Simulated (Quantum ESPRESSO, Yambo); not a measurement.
# Excitons of NaCuO2 (C2/m): kernels and approximations, part 2 of 3

Aim: the absorption spectrum of NaCuO2 (C2/m) with electron-hole interaction, and what each part of the kernel does.

Quantum ESPRESSO 7.5 and Yambo 5.3.0; PBEsol and many-body steps on it, plane waves. Known limits of the many-body steps: not at the basis limit; d shell near the gap, gap tends to lie low; coarse k mesh; bindings not settled in the k mesh.

So far. Step 4 (Screening and self-energy, 4×4×2 mesh, 211 bands …): The gap on the mesh goes from 0.57 eV to 2.25 eV, a correction of +1.68 eV. Step 5 (Excitons): The lowest state lies at 1.505 eV, 1.286 eV under the direct gap.

In doubt: a PseudoDojo file used here is known to give poor structures and forces, which bears on pressures, cells, forces and phonons.

## Step 6: Levels from G0W0

This step: Bethe-Salpeter equation on PBEsol with G0W0 levels, plane waves, norm-conserving pseudopotentials.

Input file bse4.in:

```
optics
bss
bse
em1s
dipoles
rim_cut
RandQpts= 1000000
RandGvec= 1 RL
Chimod= "HARTREE"
BSKmod= "SEX"
BSEmod= "resonant"
BSSmod= "d"
BSENGexx= 30 Ry
BSENGBlk= 6 Ry
% BSEQptR
 1 | 1 |
%
% BSEBands
 15 | 22 |
%
% BEnRange
 0 | 6 | eV
%
% BDmRange
 0.1 | 0.1 | eV
%
BEnSteps= 121
% BLongDir
 1 | 0 | 0 |
%
% BndsRnXs
 1 | 108 |
%
NGsBlkXs= 6 Ry
% LongDrXs
 1 | 1 | 1 |
%
KfnQPdb= "E < ./gw1/ndb.QP"
WRbsWF
```

On the command line:

```console
OMP_NUM_THREADS=1 mpirun -n 4 yambo -F bse4.in -J bse4,bse3_W -C bse4 > bse4.log
```

Output:

```text
 Yambo, version 5.3.0

 [02] CORE Variables Setup
 =========================

  [... cell, symmetries and grids as in the set-up ...]

  [02.05] Energies & Occupations
  ==============================

  [X] === General ===
  [X] Electronic Temperature                        :  0.000000  0.000000 [eV K]
  [X] Bosonic    Temperature                        :  0.000000  0.000000 [eV K]
  [X] Finite Temperature mode                       : no
  [X] El. density                                   :  0.87339E+24 [cm-3]
  [X] Fermi Level                                   :  6.993651 [eV]

  [X] === Gaps and Widths ===
  [X] Conduction Band Min                           :  0.569307 [eV]
  [X] Valence Band Max                              :  0.000000 [eV]
  [X] Filled Bands                                  :  20
  [X] Empty Bands                                   :   21  211
  [X] Direct Gap                                    :  1.083815 [eV]
  [X] Direct Gap localized at k                     :   4
  [X] Indirect Gap                                  :  0.569307 [eV]
  [X] Indirect Gap between kpts                     :   2   4
  [X] Last valence band width                       :  0.672014 [eV]
  [X] 1st conduction band width                     :  1.282529 [eV]

 [03] Transferred momenta grid and indexing
 ==========================================

 IBZ Q-points                                      :  14
 BZ  Q-points                                      :   32

 K/Q-points units:
 rlu = crystal or reduced units; cc = cartesian coordinates; iku = interal k-units

 Q [ 1]         [rlu]:  0.000000  0.000000  0.000000
 Q [ 2]         [rlu]:  0.27678E-17  0.35076E-17 -0.50000
 Q [ 3]         [rlu]: -0.10932E-18  0.25000     -0.37807E-16
[...]
[K+QP] === Gaps and Widths ===
  [K+QP] Conduction Band Min                        :  2.250909 [eV]
  [K+QP] Valence Band Max                           :  0.000000 [eV]
  [K+QP] Filled Bands                               :  20
  [K+QP] Empty Bands                                :   21  211
  [K+QP] Direct Gap                                 :  2.790483 [eV]
  [K+QP] Direct Gap localized at k                  :   4
  [K+QP] Indirect Gap                               :  2.250909 [eV]
  [K+QP] Indirect Gap between kpts                  :   2   4
  [K+QP] Last valence band width                    :  0.683332 [eV]
  [K+QP] 1st conduction band width                  :  1.395264 [eV]

  [coarse-grid] Minimum Bare Gap        [ev]:  0.569307
  [coarse-grid] Minimum Gap Correction  [ev]:  1.681602

  Eqp @ K [ 1]
  -112.7460  -70.6562  -70.6261  -69.5684  -49.6102  -21.7642  -21.6594  -21.6361
  -18.41437 -16.90536  -6.32835  -5.66005  -3.65021  -2.69760  -2.34615  -1.89869
   -1.91997  -1.56615  -1.02083  -0.08209   3.49025   4.85986   8.83947  10.62795
[...]
Eqp @ K [ 2]
[...]
Eqp @ K [ 3]
[...]
Eqp @ K [ 8]
[...]
Eqp @ K [ 9]
[...]
[... 13 further rows ...]
   13.56147  13.86821  14.30902  20.14265  20.53637  21.00083  23.20140  25.01151
   25.07003  25.92941  26.54903  27.10667  28.85786  29.45507  30.48093  30.48889

 [06] Dipoles
 ============

  [06.01] Setup: observables and procedures
  =========================================

  [WARNING] [r,Vnl^pseudo] included in position and velocity dipoles.

  [WARNING] In case H contains other non local terms, these are neglected

 [07] Static Dielectric Matrix
 =============================

    [08.01.05.02] Main kernel loop
    ==============================

    [08.01.05.03] Wave-Function Phases
    ==================================

    [BSE] WF phases found       :  78.57143 [o/o]

   [08.01.06] BSE solver(s) @q1
   ============================

   [08.01.07] Diago Solver @q1
   ===========================

 [11] Game Over & Game summary
```

This step gave:

- transitions in the window: 384
- direct gap of the transition levels: 2.790 eV
- lowest state: 1.600 eV
- first strong exciton (over a fiftieth of the strongest listed): 1.932 eV
- binding of the lowest state below the direct gap: 1.190 eV
- Coulomb term of one mesh cell: 0.5502 eV

The lowest state lies at 1.600 eV, 1.190 eV under the direct gap.

## Step 7: Triplet (no exchange term)

This step: Bethe-Salpeter equation on PBEsol with a scissors shift, plane waves, norm-conserving pseudopotentials.

bse5.in, as its differences from bse4.in of step 6:

```diff
@@ -12,3 +12,3 @@
 BSSmod= "d"
-BSENGexx= 30 Ry
+BSENGexx= 1 RL
 BSENGBlk= 6 Ry
@@ -37,3 +37,5 @@
 %
-KfnQPdb= "E < ./gw1/ndb.QP"
+% KfnQP_E
+ 1.707 | 1.0 | 1.0 |
+%
 WRbsWF
```

On the command line:

```console
OMP_NUM_THREADS=1 mpirun -n 4 yambo -F bse5.in -J bse5,bse3_W -C bse5 > bse5.log
```

Output:

```text
 Yambo, version 5.3.0

 [02] CORE Variables Setup
 =========================

  [... cell, symmetries and grids as in the set-up ...]

  [02.05] Energies & Occupations
  ==============================

  [X] === General ===
  [X] Electronic Temperature                        :  0.000000  0.000000 [eV K]
  [X] Bosonic    Temperature                        :  0.000000  0.000000 [eV K]
  [X] Finite Temperature mode                       : no
  [X] El. density                                   :  0.87339E+24 [cm-3]
  [X] Fermi Level                                   :  6.993651 [eV]

  [X] === Gaps and Widths ===
  [X] Conduction Band Min                           :  0.569307 [eV]
  [X] Valence Band Max                              :  0.000000 [eV]
  [X] Filled Bands                                  :  20
  [X] Empty Bands                                   :   21  211
  [X] Direct Gap                                    :  1.083815 [eV]
  [X] Direct Gap localized at k                     :   4
  [X] Indirect Gap                                  :  0.569307 [eV]
  [X] Indirect Gap between kpts                     :   2   4
  [X] Last valence band width                       :  0.672014 [eV]
  [X] 1st conduction band width                     :  1.282529 [eV]

 [03] Transferred momenta grid and indexing
 ==========================================

 IBZ Q-points                                      :  14
 BZ  Q-points                                      :   32

 K/Q-points units:
 rlu = crystal or reduced units; cc = cartesian coordinates; iku = interal k-units

 Q [ 1]         [rlu]:  0.000000  0.000000  0.000000
 Q [ 2]         [rlu]:  0.27678E-17  0.35076E-17 -0.50000
 Q [ 3]         [rlu]: -0.10932E-18  0.25000     -0.37807E-16
[...]
[K+QP] === Gaps and Widths ===
  [K+QP] Conduction Band Min                        :  2.276307 [eV]
  [K+QP] Valence Band Max                           :  0.000000 [eV]
  [K+QP] Filled Bands                               :  20
  [K+QP] Empty Bands                                :   21  211
  [K+QP] Direct Gap                                 :  2.790815 [eV]
  [K+QP] Direct Gap localized at k                  :   4
  [K+QP] Indirect Gap                               :  2.276307 [eV]
  [K+QP] Indirect Gap between kpts                  :   2   4
  [K+QP] Last valence band width                    :  0.672014 [eV]
  [K+QP] 1st conduction band width                  :  1.282529 [eV]

  [coarse-grid] Minimum Bare Gap        [ev]:  0.569307
  [coarse-grid] Minimum Gap Correction  [ev]:  1.707000

  Eqp @ K [ 1]
  -112.6754  -70.5857  -70.5556  -69.4979  -49.5397  -21.6937  -21.5889  -21.5656
  -18.34385 -16.83483  -6.25783  -5.58953  -3.57968  -2.62708  -2.27563  -1.85983
   -1.85427  -1.67998  -1.21897  -0.06994   3.47106   5.56418   9.54379  11.33227
[...]
Eqp @ K [ 2]
[...]
Eqp @ K [ 3]
[...]
Eqp @ K [ 8]
[...]
Eqp @ K [ 9]
[...]
[... 13 further rows ...]
   14.13100  14.43775  14.87855  20.71219  21.10591  21.57037  23.77093  25.58104
   25.63956  26.49894  27.11857  27.67621  29.42739  30.02460  31.05046  31.05842

 [06] Dipoles
 ============

  [06.01] Setup: observables and procedures
  =========================================

  [WARNING] [r,Vnl^pseudo] included in position and velocity dipoles.

  [WARNING] In case H contains other non local terms, these are neglected

 [07] Static Dielectric Matrix
 =============================

    [08.01.05.02] Main kernel loop
    ==============================

    [08.01.05.03] Wave-Function Phases
    ==================================

    [BSE] WF phases found       :  78.57143 [o/o]

   [08.01.06] BSE solver(s) @q1
   ============================

   [08.01.07] Diago Solver @q1
   ===========================

 [11] Game Over & Game summary
```

The lowest triplet lies at 1.016 eV; without spin-orbit coupling triplets are dark, so no spectrum is read.

## Step 8: Field along z

Input file bse6.in:

```
optics
bss
bse
em1s
dipoles
rim_cut
RandQpts= 1000000
RandGvec= 1 RL
Chimod= "HARTREE"
BSKmod= "SEX"
BSEmod= "resonant"
BSSmod= "h"
BSENGexx= 30 Ry
BSENGBlk= 6 Ry
% BSEQptR
 1 | 1 |
%
% BSEBands
 13 | 22 |
%
% BEnRange
 0 | 8 | eV
%
% BDmRange
 0.1 | 0.1 | eV
%
BEnSteps= 161
% BLongDir
 0 | 0 | 1 |
%
% BndsRnXs
 1 | 108 |
%
NGsBlkXs= 6 Ry
% LongDrXs
 1 | 1 | 1 |
%
% KfnQP_E
 1.707 | 1.0 | 1.0 |
%
BSHayTrs= -0.02
```

On the command line:

```console
OMP_NUM_THREADS=1 mpirun -n 4 yambo -F bse6.in -J bse6,bse3_W -C bse6 > bse6.log
```

Output:

```text
 Yambo, version 5.3.0

 [02] CORE Variables Setup
 =========================

  [... cell, symmetries and grids as in the set-up ...]

  [02.05] Energies & Occupations
  ==============================

  [X] === General ===
  [X] Electronic Temperature                        :  0.000000  0.000000 [eV K]
  [X] Bosonic    Temperature                        :  0.000000  0.000000 [eV K]
  [X] Finite Temperature mode                       : no
  [X] El. density                                   :  0.87339E+24 [cm-3]
[...]
============================

   [08.01.07] Haydock Solver in the optics basis @q1 using the hermitian scheme
   ============================================================================

   Accuracy (requested)      : -0.020000 [o/o]

   [WARNING] [EPS_extend] Possible inaccuracy in the EPS prolungation

   [WARNING] [EPS_extend] Possible inaccuracy in the EPS prolungation

   [WARNING] [EPS_extend] Possible inaccuracy in the EPS prolungation

[...]
[WARNING] [EPS_extend] Possible inaccuracy in the EPS prolungation

   [WARNING] [EPS_extend] Possible inaccuracy in the EPS prolungation
   Iterations                :   85

 [11] Game Over & Game summary
```

This step gave:

```
transitions in the window           : 512
direct gap of the transition levels : 2.791 eV
```

## Step 9: Beyond Tamm-Dancoff

Input file bse7.in:

```
optics
bss
bse
em1s
dipoles
rim_cut
RandQpts= 1000000
RandGvec= 1 RL
Chimod= "HARTREE"
BSKmod= "SEX"
BSEmod= "coupling"
BSSmod= "d"
BSENGexx= 30 Ry
BSENGBlk= 6 Ry
% BSEQptR
 1 | 1 |
%
% BSEBands
 15 | 22 |
%
% BEnRange
 0 | 6 | eV
%
% BDmRange
 0.1 | 0.1 | eV
%
BEnSteps= 121
% BLongDir
 1 | 0 | 0 |
%
% BndsRnXs
 1 | 108 |
%
NGsBlkXs= 6 Ry
% LongDrXs
 1 | 1 | 1 |
%
% KfnQP_E
 1.707 | 1.0 | 1.0 |
%
WRbsWF
```

On the command line:

```console
OMP_NUM_THREADS=1 mpirun -n 4 yambo -F bse7.in -J bse7,bse3_W -C bse7 > bse7.log
```

Output:

```text
 Yambo, version 5.3.0

 [02] CORE Variables Setup
 =========================

  [... cell, symmetries and grids as in the set-up ...]

  [02.05] Energies & Occupations
  ==============================

  [X] === General ===
  [X] Electronic Temperature                        :  0.000000  0.000000 [eV K]
  [X] Bosonic    Temperature                        :  0.000000  0.000000 [eV K]
  [X] Finite Temperature mode                       : no
  [X] El. density                                   :  0.87339E+24 [cm-3]
[...]
=========================================

  [WARNING] [r,Vnl^pseudo] included in position and velocity dipoles.

  [WARNING] In case H contains other non local terms, these are neglected

 [07] Static Dielectric Matrix
 =============================

    [08.01.05.02] Main kernel loop
    ==============================

    [08.01.05.03] Wave-Function Phases
    ==================================

    [BSE] WF phases found       :  78.57143 [o/o]

   [08.01.06] BSE solver(s) @q1
   ============================

   [08.01.07] Diago Solver @q1
   ===========================

   [WARNING] Parallel non-herm diag not yet implemented. Switching to LK

 [11] Game Over & Game summary
```

Numbers from this step:

```yaml
transitions_in_the_window: 384
direct_gap_of_the_transition_levels: 2.791 eV
lowest_state: 1.430 eV
first_strong_exciton_over_a_fiftieth_of_the_strongest_listed: 1.900 eV
binding_of_the_lowest_state_below_the_direct_gap: 1.361 eV
coulomb_term_of_one_mesh_cell: 0.5502 eV
```

The lowest state lies at 1.430 eV, 1.361 eV under the direct gap.

## Step 10: Finite momentum (q 2)

bse8.in, as its differences from bse7.in of step 9:

```diff
@@ -10,3 +10,3 @@
 BSKmod= "SEX"
-BSEmod= "coupling"
+BSEmod= "resonant"
 BSSmod= "d"
@@ -15,6 +15,6 @@
 % BSEQptR
- 1 | 1 |
+ 2 | 2 |
 %
 % BSEBands
- 15 | 22 |
+ 16 | 22 |
 %
```

On the command line:

```console
OMP_NUM_THREADS=1 mpirun -n 4 yambo -F bse8.in -J bse8,bse3_W -C bse8 > bse8.log
```

Output:

```text
 Yambo, version 5.3.0

 [02] CORE Variables Setup
 =========================

  [... cell, symmetries and grids as in the set-up ...]

  [02.05] Energies & Occupations
  ==============================

  [X] === General ===
  [X] Electronic Temperature                        :  0.000000  0.000000 [eV K]
  [X] Bosonic    Temperature                        :  0.000000  0.000000 [eV K]
  [X] Finite Temperature mode                       : no
  [X] El. density                                   :  0.87339E+24 [cm-3]
[...]
[06] Dipoles
 ============

  [06.01] Setup: observables and procedures
  =========================================

  [WARNING] [r,Vnl^pseudo] included in position and velocity dipoles.

  [WARNING] In case H contains other non local terms, these are neglected

 [07] Static Dielectric Matrix
 =============================

    [08.01.05.02] Main kernel loop
    ==============================

    [08.01.05.03] Wave-Function Phases
    ==================================

    [BSE] WF phases found       :  78.57143 [o/o]

   [08.01.06] BSE solver(s) @q2
   ============================

   [08.01.07] Diago Solver @q2
   ===========================

 [11] Game Over & Game summary
```

This step gave:

```
transitions in the window                                      : 320
lowest state                                                   : 1.524 eV
first strong exciton (over a fiftieth of the strongest listed) : 1.524 eV
```

The lowest state lies at 1.524 eV.

The ε₂ has structure finer than the step of the table below, so its rows give means over 0.5 eV, whole bins alone (the curve runs from 0 to 6 eV). Peaks (eV: height): BSE 3.00: 2.31, 3.75: 2.66, 4.15: 2.26; no electron-hole interaction 4.00: 5.94, 5.25: 11.4.

Longitudinal response along q; broadening 0.1 eV; transition window only; momentum transfer q number 2. Limits: finite bands, cutoff and mesh; d shell near the gap, gap tends to lie low; coarse k mesh; exciton not shown settled in the k mesh. Table of ε₂ by photon energy; means over each step:

| photon energy (eV) | BSE | no electron-hole interaction |
| --- | --- | --- |
| 0.5 | 0.0156 | 0.0194 |
| 1.0 | 0.0233 | 0.0263 |
| 1.5 | 0.0473 | 0.0384 |
| 2.0 | 0.124 | 0.0648 |
| 2.5 | 0.611 | 0.194 |
| 3.0 | 1.53 | 0.917 |
| 3.5 | 1.53 | 1.63 |
| 4.0 | 1.78 | 4.28 |
| 4.5 | 0.392 | 0.960 |
| 5.0 | 0.173 | 3.14 |
| 5.5 | 0.179 | 4.17 |

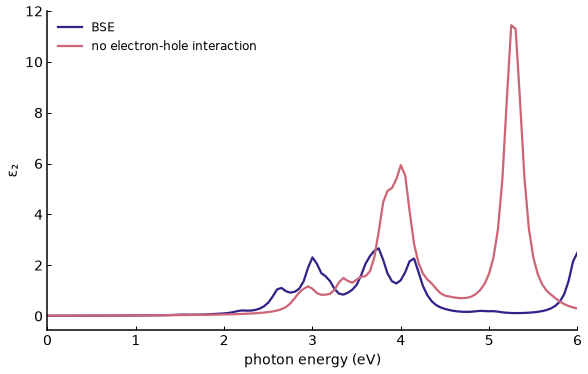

ε₂ against photon energy.

## Step 11: Finite momentum (q 3)

bse9.in, as its differences from bse8.in of step 10:

```diff
@@ -15,3 +15,3 @@
 % BSEQptR
- 2 | 2 |
+ 3 | 3 |
 %
```

On the command line:

```console
OMP_NUM_THREADS=1 mpirun -n 4 yambo -F bse9.in -J bse9,bse3_W -C bse9 > bse9.log
```

Output:

```text
 Yambo, version 5.3.0

 [02] CORE Variables Setup
 =========================

  [... cell, symmetries and grids as in the set-up ...]

  [02.05] Energies & Occupations
  ==============================

  [X] === General ===
  [X] Electronic Temperature                        :  0.000000  0.000000 [eV K]
  [X] Bosonic    Temperature                        :  0.000000  0.000000 [eV K]
  [X] Finite Temperature mode                       : no
  [X] El. density                                   :  0.87339E+24 [cm-3]
[...]
[06] Dipoles
 ============

  [06.01] Setup: observables and procedures
  =========================================

  [WARNING] [r,Vnl^pseudo] included in position and velocity dipoles.

  [WARNING] In case H contains other non local terms, these are neglected

 [07] Static Dielectric Matrix
 =============================

    [08.01.05.02] Main kernel loop
    ==============================

    [08.01.05.03] Wave-Function Phases
    ==================================

    [BSE] WF phases found       :  78.57143 [o/o]

   [08.01.06] BSE solver(s) @q3
   ============================

   [08.01.07] Diago Solver @q3
   ===========================

 [11] Game Over & Game summary
```

This step gave:

```
transitions in the window                                      : 320
lowest state                                                   : 1.286 eV
first strong exciton (over a fiftieth of the strongest listed) : 1.286 eV
```

The lowest state lies at 1.286 eV.

The ε₂ has structure finer than the step of the table below, so its rows give means over 0.5 eV, whole bins alone (the curve runs from 0 to 6 eV). Peaks (eV: height): BSE 5.00: 17.6; no electron-hole interaction 4.80: 8.05, 5.45: 12.1.

Longitudinal response along q; broadening 0.1 eV; transition window only; momentum transfer q number 3. Limits: finite bands, cutoff and mesh; d shell near the gap, gap tends to lie low; coarse k mesh; exciton not shown settled in the k mesh. Table of ε₂ by photon energy; means over each step:

| photon energy (eV) | BSE | no electron-hole interaction |
| --- | --- | --- |
| 0.5 | 0.0237 | 0.0256 |
| 1.0 | 0.0370 | 0.0343 |
| 1.5 | 0.0632 | 0.0504 |
| 2.0 | 0.208 | 0.110 |
| 2.5 | 0.274 | 0.467 |
| 3.0 | 1.01 | 0.422 |
| 3.5 | 1.20 | 1.23 |
| 4.0 | 1.25 | 4.20 |
| 4.5 | 3.25 | 5.06 |
| 5.0 | 9.50 | 4.50 |
| 5.5 | 1.29 | 6.35 |

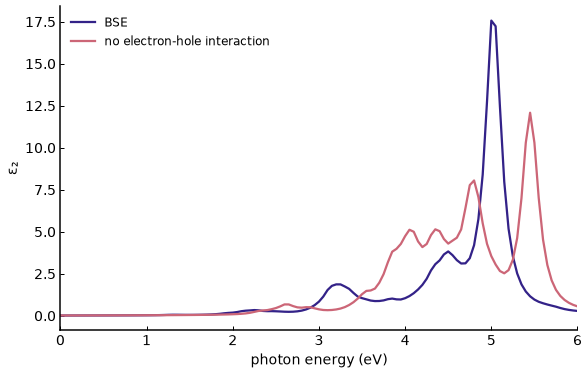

ε₂ against photon energy.

## Step 12: RPA with local fields (no direct term)

Input file bse10.in:

```
optics
bss
bse
em1s
dipoles
rim_cut
RandQpts= 1000000
RandGvec= 1 RL
Chimod= "HARTREE"
BSKmod= "HARTREE"
BSEmod= "resonant"
BSSmod= "h"
BSENGexx= 30 Ry
BSENGBlk= 6 Ry
% BSEQptR
 1 | 1 |
%
% BSEBands
 13 | 22 |
%
% BEnRange
 0 | 8 | eV
%
% BDmRange
 0.1 | 0.1 | eV
%
BEnSteps= 161
% BLongDir
 1 | 0 | 0 |
%
% BndsRnXs
 1 | 108 |
%
NGsBlkXs= 6 Ry
% LongDrXs
 1 | 1 | 1 |
%
% KfnQP_E
 1.707 | 1.0 | 1.0 |
%
BSHayTrs= -0.02
```

On the command line:

```console
OMP_NUM_THREADS=1 mpirun -n 4 yambo -F bse10.in -J bse10,bse3_W -C bse10 > bse10.log
```

Output:

```text
 Yambo, version 5.3.0

 [02] CORE Variables Setup
 =========================

  [... cell, symmetries and grids as in the set-up ...]

  [02.05] Energies & Occupations
  ==============================

  [X] === General ===
  [X] Electronic Temperature                        :  0.000000  0.000000 [eV K]
  [X] Bosonic    Temperature                        :  0.000000  0.000000 [eV K]
  [X] Finite Temperature mode                       : no
  [X] El. density                                   :  0.87339E+24 [cm-3]
[...]
=========================

  [08.03] Haydock Solver in the optics basis @q1 using the hermitian scheme
  =========================================================================

  Accuracy (requested)      : -0.020000 [o/o]

  [WARNING] [EPS_extend] Possible inaccuracy in the EPS prolungation

  [WARNING] [EPS_extend] Possible inaccuracy in the EPS prolungation

  [WARNING] [EPS_extend] Possible inaccuracy in the EPS prolungation

  [WARNING] [EPS_extend] Possible inaccuracy in the EPS prolungation

  [WARNING] [EPS_extend] Possible inaccuracy in the EPS prolungation

  [WARNING] [EPS_extend] Possible inaccuracy in the EPS prolungation
  Iterations                :   61

 [11] Game Over & Game summary
```

Numbers from this step:

* transitions in the window: 512
* direct gap of the transition levels: 2.791 eV

(Part 2 of 3 ends here.)

[Paths, hosts, dates, memory and timing lines, banners, echoed tables and standing remarks are left out of the program output.]

[Logs are printed without paths, hosts, clocks, repeated set-up lines and the standing remarks that a program may print on its own settings, such as how far it seeks lower states.]

[Runs of the session that timed out or met a known fault of the program may be left out.]

[Hosts, paths, dates, database ids (printed as entryN), source tags and the programs' standing remarks are cut or masked in the printed files.]
